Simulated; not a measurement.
**CH₃B (singlet): correlated methods under varied settings**

What do other methods and options give for CH₃B (singlet) at this geometry, and how long do they take?

Method: the settings change from run to run; program: unnamed code, Gaussian basis.

20 further runs of the same task are left out: 7 that didn't finish, 13 set aside as unsound or not needed.

**1. The system**

The geometry is a PBE0/def2-TZVP stationary point (not a proven minimum) of the parent state, kept for this charge and spin.

5 atoms, charge 0, spin multiplicity 1.

Atoms are counted from 1 here; the program's logs count them from 0.

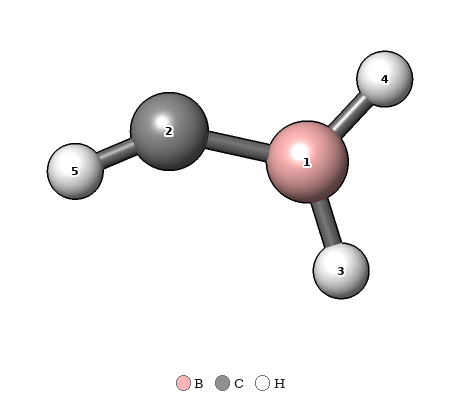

The structure; boron pink, carbon grey, hydrogen white; atoms are numbered from 1 in the order of the file.

**2. CASCI(6,3)/STO-3G**

in.yaml

```yaml
crystal:
  periodic: [false, false, false]
  atoms:
    - {symbol: B, position_ang: [0.000000, 0.050359, 0.739783]}
    - {symbol: C, position_ang: [0.000000, -0.101482, -0.748988]}
    - {symbol: H, position_ang: [0.000000, 1.148901, 1.227395]}
    - {symbol: H, position_ang: [0.000000, -0.908685, 1.455152]}
    - {symbol: H, position_ang: [0.000000, 0.428910, -1.692336]}
basis:
  gaussian: {orbitals: STO-3G}
correlation: {active_space: {window: {electrons: 6, orbitals: 3}, fixed_orbitals: true}}
accuracy: high
```

Run with:

```
$ dft run in.yaml --threads 1 --pin off --events-out ev --progress --plain --max-ram 2393MiB
```

Output:

```text
Functional definition: HF
  name "HF"
  cite "Fock, Z. Phys. 61, 126 (1930) doi:10.1007/BF01340294"
  parent pbe
  exchange = exact_x
  correlation = 0
209 factors; integrals over basis functions are off by at most 2.0e-8 eV
mean field evaluation 1: about -1722.1721 eV, gradient 1.3e1 eV
mean field evaluation 2: about -1722.1766 eV, gradient 1.3e1 eV
mean field evaluation 4: about -1723.1353 eV, gradient 1.8e0 eV
mean field evaluation 8: about -1723.1650 eV, gradient 1.1e-2 eV
mean field -1723.16497594 eV, -63.3251448628 hartree, gradient 5.9e-8 eV, S^2 0.000000; 0 other end points of the search recorded, 0 dependent functions left out
reference -1723.16497594 eV, -63.3251448628 hartree; 7, 7 occupied and 6, 6 virtual orbitals, 209 factors
state -1723.16497594 eV, -63.3251448628 hartree
Total energy: -1723.16497594 eV, -63.3251448628 hartree
```

It took 0.06 s on 1 thread of Arm Neoverse V1, shared host.

From the report: 1 determinant; active occupations 2.00, 2.00, 2.00. With so small a space the active step adds no correlation: the energy is the mean field's.

**3. NEVPT2(4,8)/6-31G**

Edit in.yaml of step 2 so:

```diff
@@ -9,4 +9,5 @@
 basis:
-  gaussian: {orbitals: STO-3G}
-correlation: {active_space: {window: {electrons: 6, orbitals: 3}, fixed_orbitals: true}}
-accuracy: high
+  gaussian: {orbitals: 6-31G, point_charges: [{charge: -1.00, position_ang: [3.260, 0.320, -0.684]}]}
+correlation: {method: sc_nevpt2, electrons: outside_noble_gas, active_space: {window: {electrons: 4, orbitals: 8}}}
+scf: {lower_state_search: light}
+output: {forces: true}
```

Same command.

Output:

```text
Functional definition: HF
  name "HF"
  cite "Fock, Z. Phys. 61, 126 (1930) doi:10.1007/BF01340294"
  parent pbe
  exchange = exact_x
  correlation = 0
349 factors; integrals over basis functions are off by at most 2.7e-4 eV
mean field evaluation 1: about -1743.4863 eV, gradient 1.4e1 eV
mean field evaluation 2: about -1743.4878 eV, gradient 1.4e1 eV
mean field evaluation 4: about -1744.5986 eV, gradient 2.1e0 eV
mean field evaluation 8: about -1744.6447 eV, gradient 1.5e-1 eV
mean field evaluation 16: about -1744.0017 eV, gradient 5.0e0 eV
mean field -1744.64970956 eV, -64.1146942603 hartree, gradient 2.6e-6 eV, S^2 0.000000; 3 other end points of the search recorded, 0 dependent functions left out; unrestricted orbitals would lower it
reference -1744.64970956 eV, -64.1146942603 hartree; 7, 7 occupied and 17, 17 virtual orbitals, 349 factors
state -1746.20355027 eV, -64.1717968531 hartree
state -1746.20355027 eV, -64.1717968531 hartree; corrected -1748.33656263 eV, -64.2501836117 hartree
state -1746.05025485 eV, -64.1661633504 hartree
state -1746.05025485 eV, -64.1661633504 hartree; corrected -1748.54283025 eV, -64.2577638067 hartree
state -1746.05025485 eV, -64.1661633504 hartree; corrected -1748.54283025 eV, -64.2577638067 hartree
the orbitals are reached from a further start. From the first start the search ends at -1746.20351845 eV, -64.1717956839 hartree
the calculation of the forces begins
WARN: the results are in doubt because another end's mean lies 0.153 eV lower, and its corrected mean 0.206 eV higher
Total energy: -1748.54283025 eV, -64.2577638067 hartree
Atom 0 at     0.000000     0.050359     0.739783 Å, force     0.314870    -2.626518    -2.811199 eV/Å
Atom 1 at     0.000000    -0.101482    -0.748988 Å, force    -0.740014     3.223086     3.886338 eV/Å
Atom 2 at     0.000000     1.148901     1.227395 Å, force    -0.196396     0.535417    -0.387364 eV/Å
Atom 3 at     0.000000    -0.908685     1.455152 Å, force     0.036183     0.052577     0.246728 eV/Å
Atom 4 at     0.000000     0.428910    -1.692336 Å, force     0.551410    -1.209041    -0.824810 eV/Å
Dipole moment:     0.133268     0.069508    -0.449240 e Å
In doubt: another end's mean lies 0.153 eV lower, and its corrected mean 0.206 eV higher
```

Run time: 3.7 s. Hardware: 1 thread of Arm Neoverse V1, shared host.

From the report: 784 determinants; active occupations 1.96, 1.86, 0.11, 0.05, 0.01, 0.00, 0.00, 0.00. Mind the lines of doubt at the end of the log.

**4. BCCD on UHF/cc-pVDZ**

in.yaml

```yaml
crystal:
  periodic: [false, false, false]
  atoms:
    - {symbol: B, position_ang: [0.000000, 0.050359, 0.739783]}
    - {symbol: C, position_ang: [0.000000, -0.101482, -0.748988]}
    - {symbol: H, position_ang: [0.000000, 1.148901, 1.227395]}
    - {symbol: H, position_ang: [0.000000, -0.908685, 1.455152]}
    - {symbol: H, position_ang: [0.000000, 0.428910, -1.692336]}
basis:
  gaussian: {orbitals: cc-pVDZ}
magnetization: {spin_polarized: true, initial_magnetization: 0}
correlation: {method: bccd, electrons: valence}
```

Launched as before.

Output:

```text
Functional definition: HF
  name "HF"
  cite "Fock, Z. Phys. 61, 126 (1930) doi:10.1007/BF01340294"
  parent pbe
  exchange = exact_x
  correlation = 0
394 factors; integrals over basis functions are off by at most 7.8e-4 eV
mean field evaluation 1: about -1744.1523 eV, gradient 1.1e1 eV
mean field evaluation 2: about -1744.1533 eV, gradient 1.1e1 eV
mean field evaluation 4: about -1745.4328 eV, gradient 1.3e0 eV
mean field evaluation 8: about -1745.4747 eV, gradient 4.6e-2 eV
mean field evaluation 16: about -1746.2403 eV, gradient 8.9e-2 eV
mean field evaluation 32: about -1745.4747 eV, gradient 1.3e-3 eV
mean field evaluation 64: about -1745.4747 eV, gradient 9.2e-6 eV
mean field evaluation 96: about -1746.2317 eV, gradient 1.6e-1 eV
mean field evaluation 128: about -1743.8314 eV, gradient 1.1e1 eV
mean field evaluation 160: about -1746.2312 eV, gradient 1.9e-2 eV
mean field evaluation 192: about -1746.2403 eV, gradient 8.3e-4 eV
mean field evaluation 224: about -1746.2297 eV, gradient 7.2e-4 eV
mean field evaluation 256: about -1745.4747 eV, gradient 3.2e-3 eV
mean field evaluation 288: about -1745.4747 eV, gradient 4.4e-4 eV
mean field -1746.24033024 eV, -64.1731484922 hartree, gradient 2.3e-8 eV, S^2 0.934683; 10 other end points of the search recorded, 0 dependent functions left out
determinant -1746.24033024 eV, -64.1731484922 hartree, with singles and doubles -1752.13030216 eV, -64.3896009677 hartree
determinant -1746.22972772 eV, -64.1727588568 hartree, with singles and doubles -1751.96744402 eV, -64.3836160414 hartree
determinant -1746.24033024 eV, -64.1731484922 hartree, with singles and doubles -1752.13549871 eV, -64.3897919373 hartree
determinant -1746.22972772 eV, -64.1727588568 hartree, with singles and doubles -1752.00252990 eV, -64.3849054238 hartree
2 core orbitals not correlated: weight in the atoms' cores, before any rotation towards them, 1.000 or more for the frozen orbitals, at most 0.000 for the correlated occupied ones
reference -1746.24033024 eV, -64.1731484922 hartree; 5, 5 occupied and 36, 36 virtual orbitals, 394 factors
second order -4.75961045 eV of doubles, -0.00000000 eV of singles
cycle   1  -5.87631251 eV  change    1.9e-2 eV  update   1.6e-2
cycle   2  -5.87434460 eV  change    2.0e-3 eV  update   4.9e-3
cycle   3  -5.87015634 eV  change    4.2e-3 eV  update   3.3e-3
cycle   4  -5.86940270 eV  change    7.5e-4 eV  update   2.3e-3
cycle   5  -5.86995501 eV  change   -5.5e-4 eV  update   1.6e-3
cycle   6  -5.86994931 eV  change    5.7e-6 eV  update   1.2e-3
cycle   7  -5.87037982 eV  change   -4.3e-4 eV  update   9.1e-4
cycle   8  -5.87147337 eV  change   -1.1e-3 eV  update   7.2e-4
cycle   9  -5.87293492 eV  change   -1.5e-3 eV  update   5.0e-4
cycle  10  -5.87363071 eV  change   -7.0e-4 eV  update   2.7e-4
cycle  11  -5.87389548 eV  change   -2.6e-4 eV  update   1.3e-4
cycle  12  -5.87401251 eV  change   -1.2e-4 eV  update   6.3e-5
cycle  13  -5.87400822 eV  change    4.3e-6 eV  update   2.7e-5
cycle  14  -5.87402741 eV  change   -1.9e-5 eV  update   1.1e-5
cycle  15  -5.87402344 eV  change    4.0e-6 eV  update   4.5e-6
WARN: the results are in doubt because among natural orbitals full CI differs from the method by +0.261 eV
Total energy: -1752.11435368 eV, -64.3890148720 hartree
In doubt: among natural orbitals full CI differs from the method by +0.261 eV
```

Run time: 4 s. Hardware: 1 thread of Arm Neoverse V1, shared host.

From the report: ⟨S²⟩ of the determinant 0.935 (pure singlet: 0.00); correlation -5.8740 eV; largest double amplitude 0.10. The determinant is far from a pure spin state, so its energy mixes those of several spin states (harmless only where they are near-degenerate, as at dissociation). The program marks this result as in doubt; its last lines say why.

**5. MP2 on RHF/cc-pVDZ**

Edit in.yaml of step 4 so:

```diff
@@ -10,3 +10,4 @@
   gaussian: {orbitals: cc-pVDZ}
-magnetization: {spin_polarized: true, initial_magnetization: 0}
-correlation: {method: bccd, electrons: valence}
+magnetization: {spin_polarized: false}
+hamiltonian: {pseudopotentials: {relativity: none}}
+correlation: {method: mp2, electrons: valence}
```

Launched as before.

Output:

```text
Functional definition: HF
  name "HF"
  cite "Fock, Z. Phys. 61, 126 (1930) doi:10.1007/BF01340294"
  parent pbe
  exchange = exact_x
  correlation = 0
394 factors; integrals over basis functions are off by at most 7.8e-4 eV
mean field evaluation 1: about -1744.1523 eV, gradient 1.5e1 eV
mean field evaluation 2: about -1744.1533 eV, gradient 1.5e1 eV
mean field evaluation 4: about -1745.4328 eV, gradient 1.8e0 eV
mean field evaluation 8: about -1745.4747 eV, gradient 1.0e-3 eV
mean field evaluation 16: about -1745.3259 eV, gradient 2.6e0 eV
mean field -1745.47471705 eV, -64.1450127263 hartree, gradient 1.1e-6 eV, S^2 0.000000; 2 other end points of the search recorded, 0 dependent functions left out; unrestricted orbitals would lower it
2 core orbitals not correlated: weight in the atoms' cores, before any rotation towards them, 1.000 or more for the frozen orbitals, at most 0.000 for the correlated occupied ones
reference -1745.47471705 eV, -64.1450127263 hartree; 5, 5 occupied and 36, 36 virtual orbitals, 394 factors
second order -5.36021032 eV of doubles, -0.00000000 eV of singles
Total energy: -1750.83492737 eV, -64.3419968223 hartree
```

Run time: 0.24 s. Hardware: 1 thread of Arm Neoverse V1, shared host.

(Continued in part 2 of 2.)
